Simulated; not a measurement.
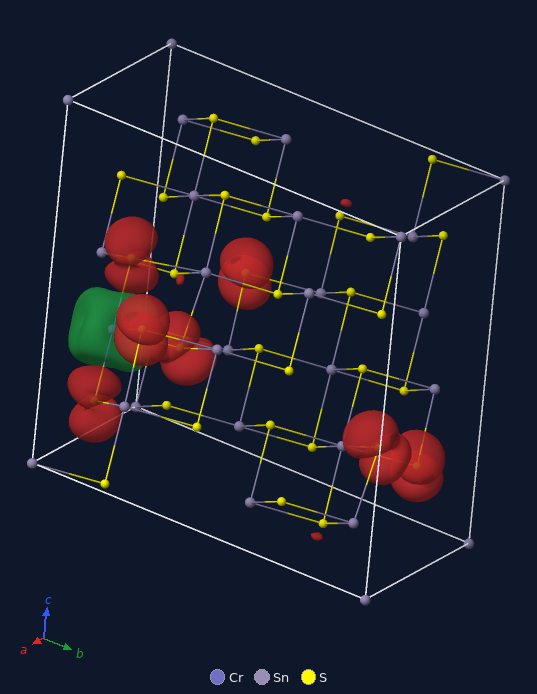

*CrSn$_{15}$S$_{32}$ (cell charge +1, with a compensating background) (cell with a defect). Isosurfaces of the spin density (up minus down) at +0.015 (green) and −0.015 e/Å³ (red), seen slightly off an axis. Sticks mark near contacts.*

Spin-polarised.

All numbers below come from DFT PBE, scalar-relativistic, plane waves, PAW.

The density is the valence pseudo-density of a PAW calculation; it isn't the true density close to the nuclei.

```
Cr Sn S
1.0
     1.85156   -9.62100    6.82768
     9.25781    3.20700   -6.82768
    -1.85156    9.62100    6.82768
Cr Sn S
1 15 32
Direct
  0.75000 0.12500 0.37500
  0.99872 0.99983 0.99807
  0.49876 0.99915 0.50091
  0.50128 0.49935 0.00111
  0.25000 0.37485 0.12485
  0.75000 0.37653 0.62653
  0.00124 0.25085 0.24909
  0.50128 0.25017 0.75193
  0.25000 0.12500 0.87500
  0.75000 0.87347 0.12347
  0.49876 0.74785 0.24961
  0.25000 0.62500 0.37500
  0.75000 0.62500 0.87500
  0.00124 0.50215 0.50039
  0.25000 0.87515 0.62515
  0.99872 0.75065 0.74889
  0.77042 0.16387 0.58883
  0.02382 0.04189 0.23252
  0.52598 0.04142 0.73363
  0.52598 0.54235 0.23455
  0.27463 0.41672 0.35884
  0.77594 0.41645 0.85863
  0.00264 0.28010 0.47254
  0.52539 0.29089 0.98450
  0.27384 0.16629 0.10800
  0.77042 0.93159 0.35655
  0.52528 0.79211 0.48318
  0.27463 0.66579 0.60791
  0.77594 0.66732 0.10949
  0.02382 0.54131 0.73194
  0.27384 0.91584 0.85755
  0.02414 0.79195 0.98220
  0.22616 0.33416 0.89245
  0.47618 0.20811 0.51748
  0.97402 0.20858 0.01637
  0.97402 0.70765 0.51545
  0.72406 0.58268 0.64051
  0.22537 0.58421 0.14209
  0.47586 0.45805 0.76780
  0.97472 0.45789 0.26682
  0.72958 0.31841 0.39345
  0.22616 0.08371 0.64200
  0.97461 0.95911 0.76550
  0.72406 0.83355 0.89137
  0.22537 0.83328 0.39116
  0.47618 0.70869 0.01806
  0.72958 0.08613 0.16117
  0.49736 0.96990 0.27746
```

**Where is the spin, and how is it ordered?**

The spin density sits on Cr: +2.1 μB in one cell of 48 atoms, with smaller moments on other sites: S (up to −0.15 μB): a single local moment. The cell of the calculation (48 atoms) carries 1.0 μB of net spin moment.

Timing: the PBE relaxation behind this (48 atoms in its input) needed 2.2 min (wall time) on 4 threads of Intel Xeon Platinum 8375C (Ice Lake), with a peak memory of 6.8 GiB. Launch command: `dft run input.yaml --threads 4 --pin off --max-ram 10240MiB --backend cpu --events-out ev --progress --plain --runs-dir out`. The host was shared, so the time is rough. The program was a development build.
